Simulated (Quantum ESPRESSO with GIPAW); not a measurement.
# Reading a static ¹⁹F powder pattern: CsAlF₄

CsAlF₄ in the hexagonal space group P6̄2m. GIPAW with PBEsol, as programmed for Quantum ESPRESSO, gave the shielding tensors, after the atoms had been relaxed in the given cell. Shifts (zero: CFCl₃) follow from the shieldings by a line fitted to 14 measured values of other solids, which scatter about it by 7.1 ppm. The plot shows what one of the F sites, F(2), would give in a powder that doesn't spin, from the shielding tensor alone; couplings to other nuclei are left out, and 0.77 ppm of broadening is added. The tensor is scaled by the slope of the line, as the shift is.

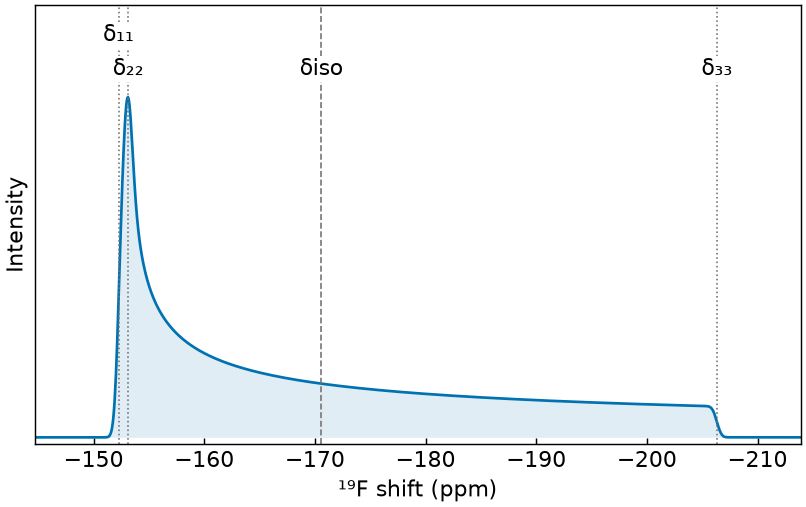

## Read from the plot

1. At which shifts do the tensor's principal values lie?
2. Where would the line stand under fast magic-angle spinning?
3. How large is the span?

## Answers

1. −152.3, −153.1 and −206.3 ppm: the two ends and the peak between them.
2. At their mean, −170.6 ppm.
3. 54.0 ppm.

F(2) has two Al and three Cs at 1.86 to 3.55 Å.

Values given without a source come from calculations.

Measured cost of this study's runs, whether or not they are used above (PBEsol, CsAlF4, 18 atoms, k-mesh 2×2×4, cutoff 55 Ry), all on 4 MPI ranks of Arm Neoverse V2, shared host:

| program | run | wall time |
| --- | --- | --- |
| Quantum ESPRESSO's pw.x | SCF | 71 s |
| Quantum ESPRESSO's gipaw.x | NMR shieldings | 12 min |

Each time is that of one step. Some steps read the files of earlier runs, which need not all be listed here.

[This study's Quantum ESPRESSO runs used a patched development version (8.0dev).]
